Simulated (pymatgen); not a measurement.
# Telling a substance by its powder lines

The powder pattern below belongs to one of these crystals of the face-centred cubic type: Rh (a = 3.80 Å), Ni (a = 3.52 Å), Ag (a = 4.09 Å) or Pb (a = 4.95 Å). It was simulated for Cu Kα radiation (1.5418 Å). Which one?

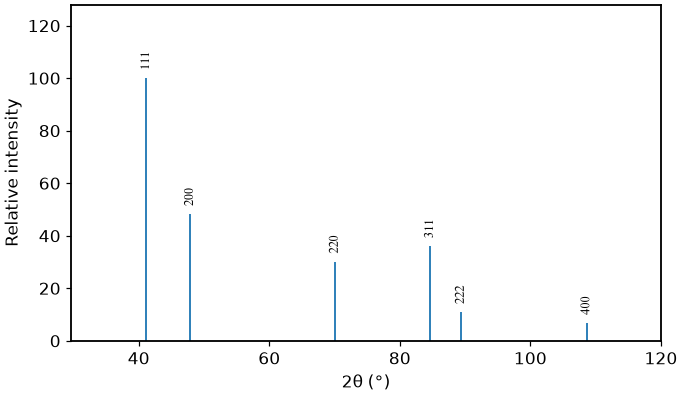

**Answer.** (311) stands at 2θ = 84.69°, so d = 1.5418 / (2 sin 42.345°) = 1.144 Å and a = d√11 = 3.80 Å. That is Rh.

Cost of the run (pymatgen, X-ray powder pattern, Rh): 2.7 s of wall time on 1 thread of Arm Neoverse N1, shared host.
